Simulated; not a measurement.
Geometry relaxation, with input and output: W12C (part 1 of 2)

The run: geometry relaxation of W12C (slab, 13 atoms in the cell). Method and program: DFT PBE, scalar-relativistic, plane waves, PAW, PAW set soft_1, no spin polarisation.

The structure derives from an entry of the Crystallography Open Database. The input holds or restrains some coordinates. Forces given for the steps count only the free coordinates. Figures and captions count atoms from 1; the log counts them from 0 in places.

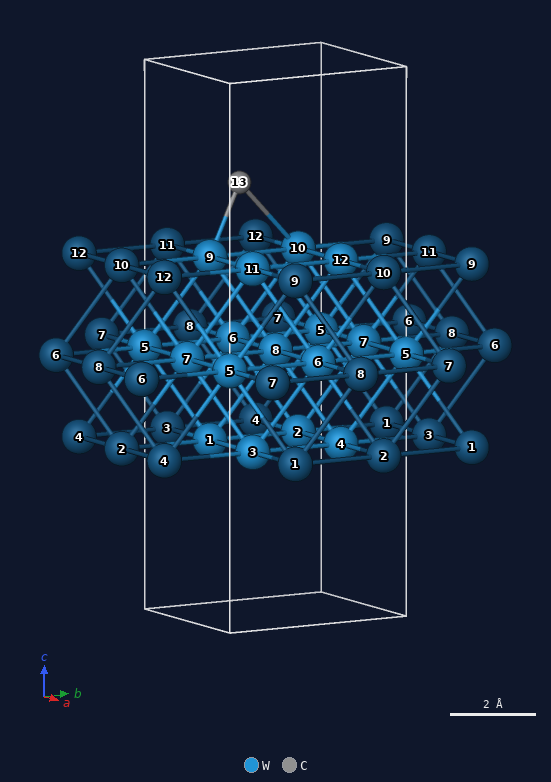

Figure 1. The structure as given in the input (ball-and-stick view of the cell of the calculation, with the vacuum cut short, seen slightly off an axis; neighbours outside the cell are drawn fainter; atoms are numbered from 1 in the order of the input). An atom can appear more than once, as a periodic image.

The input:
```yaml
crystal:
  lattice:
    - [5.5143287209, 0.0, 0.0]
    - [-1.8381095736, 5.1989589763, 0.0]
    - [0.0, 0.0, 19.8562160851]
  atoms:
    - { symbol: W, position: [0.25, 0.25, 0.2014482509] }
    - { symbol: W, position: [0.25, 0.75, 0.2014482509] }
    - { symbol: W, position: [0.75, 0.25, 0.2014482509] }
    - { symbol: W, position: [0.75, 0.75, 0.2014482509] }
    - { symbol: W, position: [0.0, 0.0, 0.3111437105] }
    - { symbol: W, position: [0.0, 0.5, 0.3111437105] }
    - { symbol: W, position: [0.5, 0.0, 0.3111437105] }
    - { symbol: W, position: [0.5, 0.5, 0.3111437105] }
    - { symbol: W, position: [0.25, 0.25, 0.4208362786] }
    - { symbol: W, position: [0.25, 0.75, 0.4208362786] }
    - { symbol: W, position: [0.75, 0.25, 0.4208362786] }
    - { symbol: W, position: [0.75, 0.75, 0.4208362786] }
    - { symbol: C, position: [0.25, 0.4166666667, 0.5064517853] }
basis:
  ecutwfc: 420
kpoints:
  mp_grid: { grid: [5, 5, 1] }
hamiltonian:
  xc: pbe
  pseudopotentials: { kind: paw, paw: { folder: soft_1 } }
scf:
  occupations: { method: gaussian, width: 0.1 }
output:
  forces: true
  eigenvalues: true
relax:
  adjacent_minimum: "off"
  f_tol: 0.025
  max_steps: 16
  constraints:
    - { sites: [0, 1, 2, 3, 4, 5, 6, 7, 8, 9, 10, 11] }
    - { sites: [12], fix: xy }
efield:
  axis: 3
  dipole_correction: true
  ramp_width: 0.04
```

Run as:
```bash
dft run input.yaml --threads 4 --pin off --max-ram 12288MiB --backend cpu --events-out ev --progress --plain --runs-dir out
```

The program's output:
```
Engine: dft, x86_64-unknown-linux-gnu
Pseudopotentials: kind: paw
Pseudopotential: W, paw, valence charge 14, recommended cutoff 420 eV (normal), [file]
Pseudopotential: C, paw, valence charge 4, recommended cutoff 420 eV (normal), [file]
Functional definition: PBE
  parameter kappa = 0.804
  parameter beta = 0.06672455060314922
  exchange = pbe_x(kappa = kappa, mu = beta*pi^2/3)
  correlation = pbe_c(beta = beta)
Crystal: 13 atoms, lattice volume = 569.253 Å³
Basis set: ecut = 420 eV, 11115 PW (Γ), exchange–correlation on 80×80×270 points (8 copies of the dense FFT grid, shifted against one another)
Bands: 104, of which v1, the nominal top of the filled ones, is band 86 counted from 1 (85 counted from 0)
Symmetry: 1 space group operations
Space group: P1 (ITA 1), of the structure as read, at distance tolerance 8.3e-5 Å
k-points: 13 of 25 (time reversal used)
Non-local potential: W, projectors of the file, l = 0: 3, l = 1: 2, l = 2: 2, l = 3: 1
Non-local potential: C, projectors of the file, l = 0: 2, l = 1: 2, l = 2: 1
PAW form: soft (Blöchl's): semilocal exchange-correlation on the pseudo side does not see the compensation charge
PAW one-centre angular grid: W, 590 points (default); XC on 64 Gauss nodes
PAW one-centre angular grid: C, 110 points (default); XC on 64 Gauss nodes
Initial density: superposition of atomic densities (neutral atoms: chi_scale 0, normalization atom)
Initial wavefunctions: pseudopotential atomic-orbital guess
Functional: x = pbe(κ = 0.804, μ = 0.2195149727645171), c = pbe(β = 0.06672455060314922)
SCF iter   1: F=—  HF=-124873.950483 eV  |F-HF|=—  |Δ(HF+E_count)|=         —  Δρ=4.66e-2  dr2=3.55e1  ethr=3.10e-3  p=-0.000 e·Å  D=-2.35e-7 V/Å  ΔV_dip=0.00 eV  dr2_dipole=3.65e0  V_vac-E_F(+/−)=7.07/7.07 eV  ⟨swp⟩=9.7  Hψ=6779  notcnv=0
efield: sawtooth ramp at fractional position 0.8340 (placed from the atoms, in the widest stretch of the axis that holds none; the zero of the levels goes with the place), width 0.0400; the density the first Hamiltonian is built on has a dipole p = -0.000 e·Å; the dipole correction subtracts the counter field D = -2.35e-7 V/Å, which shifts the + side's vacuum level by +0.00 eV against the − side's; the planar-averaged density in the ramp window peaks in size at 3.3e-7 e/Å³
preconditioner: auto → LDOS  [metal: Δε(μ)=0.028 eV  Ē_g=4.984 eV  σ=0.100 eV  W_gap=0.15  n_scr=94 (ndim 8)  ℏωp=13.6 eV  f_vac=0.547  D(μ)=13.70/eV (n_scr^D=84)  β→1.0]
SCF iter   2: F=—  HF=-124869.235200 eV  |F-HF|=—  |Δ(HF+E_count)|=    4.72e0  Δρ=3.22e-2  dr2=1.21e1  ethr=3.10e-3  p=-0.119 e·Å  D=-3.77e-2 V/Å  ΔV_dip=0.75 eV  dr2_dipole=1.49e0  V_vac-E_F(+/−)=5.98/5.23 eV  ⟨swp⟩=4.0  Hψ=3359  notcnv=0  defer=124
SCF iter   3: F=—  HF=-124867.919003 eV  |F-HF|=—  |Δ(HF+E_count)|=    1.32e0  Δρ=6.26e-3  dr2=4.38e-1  ethr=3.10e-3  p=-0.116 e·Å  D=-3.68e-2 V/Å  ΔV_dip=0.73 eV  dr2_dipole=1.61e-2  V_vac-E_F(+/−)=6.10/5.37 eV  ⟨swp⟩=3.7  Hψ=3020  notcnv=0  defer=124
SCF iter   4: F=—  HF=-124867.872303 eV  |F-HF|=—  |Δ(HF+E_count)|=   4.67e-2  Δρ=2.10e-3  dr2=5.00e-2  ethr=2.55e-4  p=-0.145 e·Å  D=-4.60e-2 V/Å  ΔV_dip=0.91 eV  dr2_dipole=5.29e-5  V_vac-E_F(+/−)=6.00/5.09 eV  ⟨swp⟩=2.3  Hψ=2102  notcnv=0  defer=130
SCF iter   5: F=—  HF=-124867.869365 eV  |F-HF|=—  |Δ(HF+E_count)|=   2.94e-3  Δρ=8.05e-4  dr2=9.05e-3  ethr=2.91e-5  p=-0.164 e·Å  D=-5.22e-2 V/Å  ΔV_dip=1.04 eV  dr2_dipole=6.55e-4  V_vac-E_F(+/−)=6.01/4.97 eV  ⟨swp⟩=2.8  Hψ=2384  notcnv=0  defer=130
SCF iter   6: F=—  HF=-124867.869393 eV  |F-HF|=—  |Δ(HF+E_count)|=   2.78e-5  Δρ=2.77e-4  dr2=1.48e-3  ethr=5.26e-6  p=-0.171 e·Å  D=-5.42e-2 V/Å  ΔV_dip=1.08 eV  dr2_dipole=2.22e-4  V_vac-E_F(+/−)=6.00/4.92 eV  ⟨swp⟩=2.7  Hψ=2244  notcnv=0  defer=130
SCF iter   7: F=—  HF=-124867.869483 eV  |F-HF|=—  |Δ(HF+E_count)|=   8.98e-5  Δρ=9.47e-5  dr2=1.21e-4  ethr=8.63e-7  p=-0.174 e·Å  D=-5.52e-2 V/Å  ΔV_dip=1.10 eV  dr2_dipole=1.42e-5  V_vac-E_F(+/−)=5.99/4.89 eV  ⟨swp⟩=2.1  Hψ=1648  notcnv=0  defer=130
SCF iter   8: F=-124867.869515 eV  HF=-124867.869517 eV  |F-HF|=1.30e-6  |Δ(HF+E_count)|=   3.39e-5  Δρ=3.49e-5  dr2=1.12e-5  ethr=9.08e-9  p=-0.175 e·Å  D=-5.55e-2 V/Å  ΔV_dip=1.10 eV  dr2_dipole=1.15e-7  V_vac-E_F(+/−)=5.99/4.88 eV  ⟨swp⟩=15.3  Hψ=8484  notcnv=0
SCF 1 converged in 8 iterations: F = -124867.869515 eV  dr2 = 1.12e-5
  greatest PAW one-centre occupation: 0.999 electrons in one spin orbital (limit 2), on the W atom at site 8 (counted from 0), in its partial waves of l = 0
relax step   1: F+E_penalty+E_count = -124867.86951542 eV  Δ(F+E_penalty+E_count) = +0.000e0 eV  max|allowed force component| = 2.080e0 eV/Å  Δτ_max = 0.0000 Å  (8 SCF iters, dr2 threshold 1.56e-5 eV, accepted)
Initial density: handed on by an earlier stage of this run
Initial wavefunctions: those handed on with the density
iter 1 solved again at ethr=1.04e-4 eV; its pass at ethr=3.10e-3 eV (dr2=1.79e-1 eV) is discarded
SCF iter   1: F=—  HF=-124868.010995 eV  |F-HF|=—  |Δ(HF+E_count)|=         —  Δρ=3.93e-3  dr2=1.84e-1  ethr=1.04e-4  p=-0.175 e·Å  D=-5.55e-2 V/Å  ΔV_dip=1.10 eV  dr2_dipole=2.13e-2  V_vac-E_F(+/−)=6.00/4.89 eV  ⟨swp⟩=2.0  Hψ=3868  notcnv=0  defer=123
efield: sawtooth ramp at fractional position 0.8340 (handed on by an earlier solve), width 0.0400; the density the first Hamiltonian is built on has a dipole p = -0.175 e·Å; the dipole correction subtracts the counter field D = -5.55e-2 V/Å, which shifts the + side's vacuum level by +1.10 eV against the − side's; the planar-averaged density in the ramp window peaks in size at 1.9e-6 e/Å³
preconditioner: auto → LDOS  [metal: Δε(μ)=0.024 eV  Ē_g=4.597 eV  σ=0.100 eV  W_gap=0.13  n_scr=94 (ndim 8)  ℏωp=13.6 eV  f_vac=0.557  D(μ)=11.35/eV (n_scr^D=66)  β→1.0]
SCF iter   2: F=—  HF=-124868.001357 eV  |F-HF|=—  |Δ(HF+E_count)|=   9.64e-3  Δρ=2.75e-3  dr2=1.03e-1  ethr=1.04e-4  p=-0.160 e·Å  D=-5.08e-2 V/Å  ΔV_dip=1.01 eV  dr2_dipole=7.63e-3  V_vac-E_F(+/−)=5.89/4.88 eV  ⟨swp⟩=3.0  Hψ=1990  notcnv=0  defer=123
SCF iter   3: F=—  HF=-124867.987161 eV  |F-HF|=—  |Δ(HF+E_count)|=   1.42e-2  Δρ=5.29e-4  dr2=4.46e-3  ethr=6.02e-5  p=-0.161 e·Å  D=-5.11e-2 V/Å  ΔV_dip=1.02 eV  dr2_dipole=6.15e-4  V_vac-E_F(+/−)=5.90/4.88 eV  ⟨swp⟩=2.8  Hψ=1843  notcnv=0  defer=123
SCF iter   4: F=—  HF=-124867.986652 eV  |F-HF|=—  |Δ(HF+E_count)|=   5.09e-4  Δρ=1.10e-4  dr2=1.89e-4  ethr=2.59e-6  p=-0.160 e·Å  D=-5.10e-2 V/Å  ΔV_dip=1.01 eV  dr2_dipole=1.27e-5  V_vac-E_F(+/−)=5.89/4.88 eV  ⟨swp⟩=3.0  Hψ=2348  notcnv=0  defer=123
SCF iter   5: F=-124867.986653 eV  HF=-124867.986653 eV  |F-HF|=6.29e-7  |Δ(HF+E_count)|=   7.80e-7  Δρ=3.03e-5  dr2=1.09e-5  ethr=5.81e-8  p=-0.160 e·Å  D=-5.08e-2 V/Å  ΔV_dip=1.01 eV  dr2_dipole=1.26e-7  V_vac-E_F(+/−)=5.89/4.88 eV  ⟨swp⟩=12.3  Hψ=7279  notcnv=0
SCF 2 converged in 5 iterations: F = -124867.986653 eV  dr2 = 1.09e-5
relax step   2: F+E_penalty+E_count = -124867.98665256 eV  Δ(F+E_penalty+E_count) = -1.171e-1 eV  max|allowed force component| = 2.920e-1 eV/Å  Δτ_max = 0.0943 Å  (5 SCF iters, dr2 threshold 1.00e-4 eV, accepted)
SCF iter   1: F=—  HF=-124867.988793 eV  |F-HF|=—  |Δ(HF+E_count)|=         —  Δρ=5.52e-4  dr2=3.53e-3  ethr=2.20e-5  p=-0.160 e·Å  D=-5.08e-2 V/Å  ΔV_dip=1.01 eV  dr2_dipole=3.51e-4  V_vac-E_F(+/−)=5.89/4.88 eV  ⟨swp⟩=2.0  Hψ=2143  notcnv=0
efield: sawtooth ramp at fractional position 0.8340 (handed on by an earlier solve), width 0.0400; the density the first Hamiltonian is built on has a dipole p = -0.160 e·Å; the dipole correction subtracts the counter field D = -5.08e-2 V/Å, which shifts the + side's vacuum level by +1.01 eV against the − side's; the planar-averaged density in the ramp window peaks in size at 2.0e-6 e/Å³
preconditioner: auto → LDOS  [metal: Δε(μ)=0.021 eV  Ē_g=4.590 eV  σ=0.100 eV  W_gap=0.12  n_scr=94 (ndim 8)  ℏωp=13.6 eV  f_vac=0.558  D(μ)=11.26/eV (n_scr^D=64)  β→1.0]
SCF iter   2: F=—  HF=-124867.988772 eV  |F-HF|=—  |Δ(HF+E_count)|=   2.09e-5  Δρ=3.66e-4  dr2=1.63e-3  ethr=2.05e-6  p=-0.157 e·Å  D=-5.00e-2 V/Å  ΔV_dip=0.99 eV  dr2_dipole=7.58e-5  V_vac-E_F(+/−)=5.87/4.88 eV  ⟨swp⟩=3.0  Hψ=2537  notcnv=0
SCF iter   3: F=—  HF=-124867.988540 eV  |F-HF|=—  |Δ(HF+E_count)|=   2.32e-4  Δρ=6.86e-5  dr2=6.87e-5  ethr=9.47e-7  p=-0.158 e·Å  D=-5.01e-2 V/Å  ΔV_dip=0.99 eV  dr2_dipole=8.49e-6  V_vac-E_F(+/−)=5.88/4.88 eV  ⟨swp⟩=2.2  Hψ=1785  notcnv=0
SCF iter   4: F=-124867.988529 eV  HF=-124867.988530 eV  |F-HF|=1.54e-6  |Δ(HF+E_count)|=   9.94e-6  Δρ=1.66e-5  dr2=4.07e-6  ethr=3.10e-9  p=-0.158 e·Å  D=-5.01e-2 V/Å  ΔV_dip=0.99 eV  dr2_dipole=1.52e-7  V_vac-E_F(+/−)=5.88/4.88 eV  ⟨swp⟩=10.3  Hψ=7552  notcnv=0
SCF 3 converged in 4 iterations: F = -124867.988529 eV  dr2 = 4.07e-6
relax step   3: F+E_penalty+E_count = -124867.98852875 eV  Δ(F+E_penalty+E_count) = -1.876e-3 eV  max|allowed force component| = 1.867e-2 eV/Å  Δτ_max = 0.0135 Å  (4 SCF iters, dr2 threshold 5.33e-6 eV, accepted)
iter 1 solved again at ethr=2.36e-9 eV; its pass at ethr=3.10e-3 eV (dr2=4.06e-6 eV) is discarded
SCF iter   1: F=—  HF=-124867.988530 eV  |F-HF|=—  |Δ(HF+E_count)|=         —  Δρ=1.66e-5  dr2=4.07e-6  ethr=2.36e-9  p=-0.158 e·Å  D=-5.01e-2 V/Å  ΔV_dip=0.99 eV  dr2_dipole=1.50e-7  V_vac-E_F(+/−)=5.88/4.88 eV  ⟨swp⟩=1.1  Hψ=3225  notcnv=0
efield: sawtooth ramp at fractional position 0.8340 (handed on by an earlier solve), width 0.0400; the density the first Hamiltonian is built on has a dipole p = -0.158 e·Å; the dipole correction subtracts the counter field D = -5.01e-2 V/Å, which shifts the + side's vacuum level by +0.99 eV against the − side's; the planar-averaged density in the ramp window peaks in size at 2.0e-6 e/Å³
preconditioner: auto → LDOS  [metal: Δε(μ)=0.020 eV  Ē_g=4.589 eV  σ=0.100 eV  W_gap=0.11  n_scr=94 (ndim 8)  ℏωp=13.6 eV  f_vac=0.558  D(μ)=11.25/eV (n_scr^D=64)  β→1.0]
SCF iter   2: F=—  HF=-124867.988532 eV  |F-HF|=—  |Δ(HF+E_count)|=   1.58e-6  Δρ=1.31e-5  dr2=2.94e-6  ethr=2.36e-9  p=-0.157 e·Å  D=-5.00e-2 V/Å  ΔV_dip=0.99 eV  dr2_dipole=4.99e-8  V_vac-E_F(+/−)=5.87/4.88 eV  ⟨swp⟩=2.0  Hψ=2160  notcnv=0
SCF iter   3: F=—  HF=-124867.988531 eV  |F-HF|=—  |Δ(HF+E_count)|=   4.75e-7  Δρ=3.60e-6  dr2=1.88e-7  ethr=1.71e-9  p=-0.157 e·Å  D=-5.00e-2 V/Å  ΔV_dip=0.99 eV  dr2_dipole=5.76e-9  V_vac-E_F(+/−)=5.87/4.88 eV  ⟨swp⟩=2.0  Hψ=2008  notcnv=0
SCF iter   4: F=-124867.988532 eV  HF=-124867.988532 eV  |F-HF|=5.24e-9  |Δ(HF+E_count)|=   1.79e-7  Δρ=8.68e-7  dr2=9.94e-9  ethr=5.81e-11  p=-0.157 e·Å  D=-5.00e-2 V/Å  ΔV_dip=0.99 eV  dr2_dipole=1.52e-9  V_vac-E_F(+/−)=5.87/4.88 eV  ⟨swp⟩=5.9  Hψ=4970  notcnv=0
SCF 4 converged in 4 iterations: F = -124867.988532 eV  dr2 = 9.94e-9
relax step   4: F+E_penalty+E_count = -124867.98853168 eV  Δ(F+E_penalty+E_count) = -2.934e-6 eV  max|allowed force component| = 1.913e-2 eV/Å  Δτ_max = 0.0000 Å  (4 SCF iters, accepted)
```

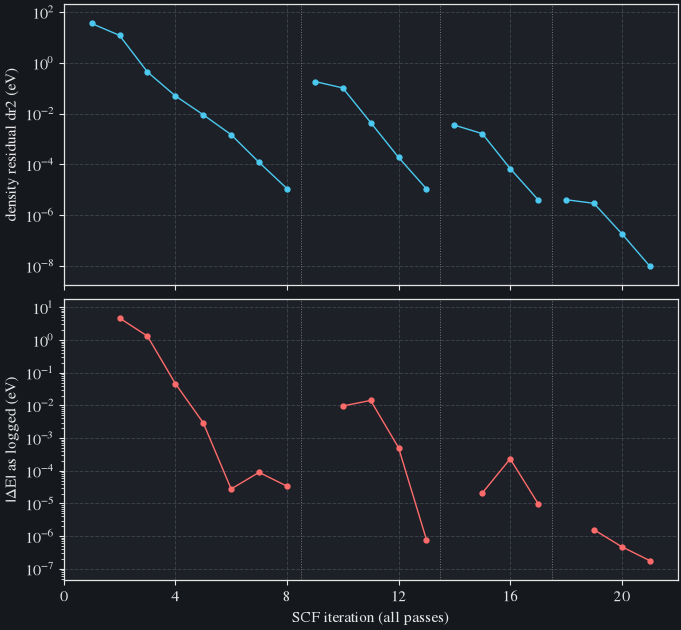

Figure 2. Convergence of the self-consistent field: density residual dr2 and size of the energy change against the SCF iteration. The dotted lines part the SCF passes of the relaxation: geometry steps, rejected trials and re-solves on a re-selected basis. The passes take 8, 5, 4 and 4 iterations.

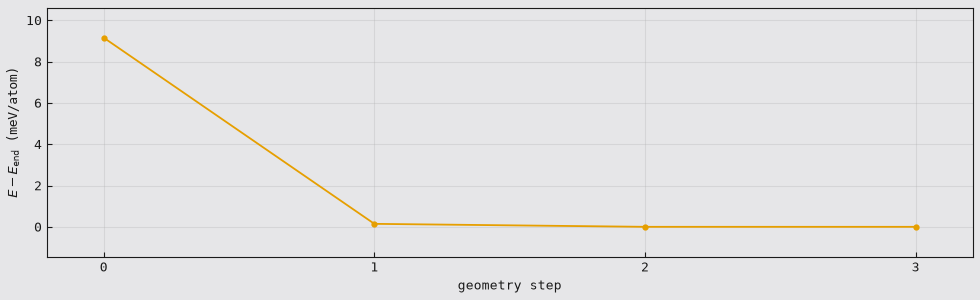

Figure 3. Progress of the restrained relaxation, step by step (the first geometry is step 0 here and step 1 in the log).

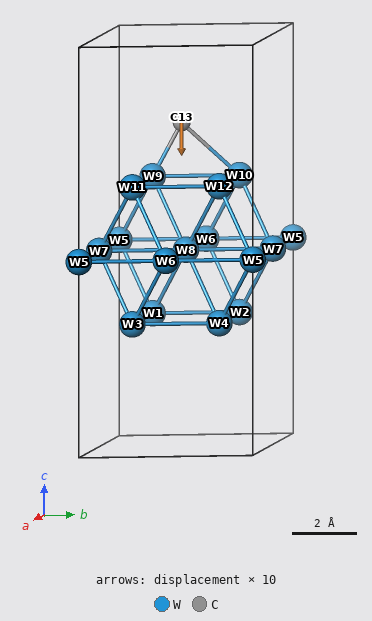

Figure 4. The starting structure with the displacements as orange arrows, magnified 10 times (ball-and-stick view of the cell of the calculation, with the vacuum cut short, seen slightly off an axis). C13 moves most: 0.11 Å. W stays in place. The lattice vectors keep their values. Distances before and after: W9–C13 1.933 → 1.838 Å, W10–C13 2.504 → 2.432 Å, W11–C13 3.106 → 3.048 Å. Among the angles that change: W9–C13–W10 75.6° → 79.1°. After 3 geometry steps the energy has fallen by 9.2 meV per atom. Largest force component: 2.1 eV/Å at the start, 0.019 eV/Å at the end. (Atoms are counted from 1 in the order of the input.)

```
SCF converged after 4 iterations
Free energy (F): -124867.988532 eV
Harris-Foulkes:  -124867.988532 eV  (|F-HF|=5.24e-9)
Internal energy: -124867.932281 eV  (E = F + TS)
E sigma→0 (E₀):  -124867.960406 eV
Entropy (-TS):   -0.056251 eV (-4.327 meV/atom)
Fermi energy:    4.135014 eV
Dipole field:    D = -0.050055 V/Å  (p = -0.157468 e·Å, saw-weighted, corrected)
Work function:   Φ+ = 5.8745 eV   Φ− = 4.8806 eV
Levels:          The Fermi level and band energies are counted from a zero that moves with the ramp; work functions are not
```

Timing: a run of the PBE relaxation behind this (13 atoms in its input) took 1.8 min of wall time on 4 threads of AMD EPYC 7R43 (Zen 3), with a peak memory of 1.7 GiB. The host was shared, so the time is rough. The program was a development build.
